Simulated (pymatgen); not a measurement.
# MgSc₂Se₄: powder lines when the lattice is scaled

MgSc₂Se₄ in the cubic space group Fd3̄m, a = 11.182 Å (computed by DFT). Kinematic patterns for X-rays of 0.2066 Å, computed for this cell and for copies with all axes scaled by −2.0 % and +1.0 %.

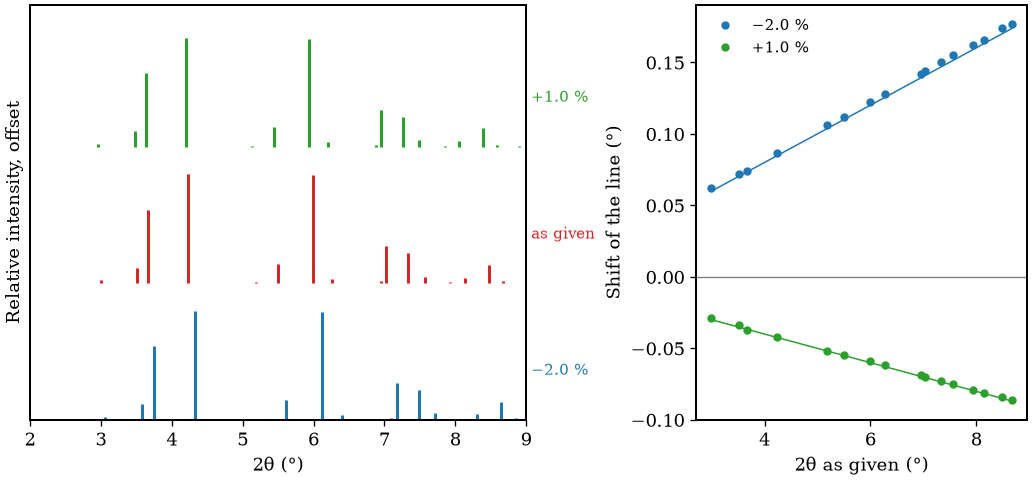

When every axis shrinks by 2.0 %, (220) at 2.99° moves by 0.06° and (733) at 8.67° by 0.18°. Differentiating Bragg's law gives Δ(2θ) = −2 tan θ · Δd/d (the curves on the right), so the same strain shifts lines at high angles most. That's why lattice constants are best taken from them.

Wall times of the underlying runs (pymatgen, X-ray powder pattern, MgSc2Se4): 3 runs, 1.5 s each, on 1 thread of Arm Neoverse V2, shared host.
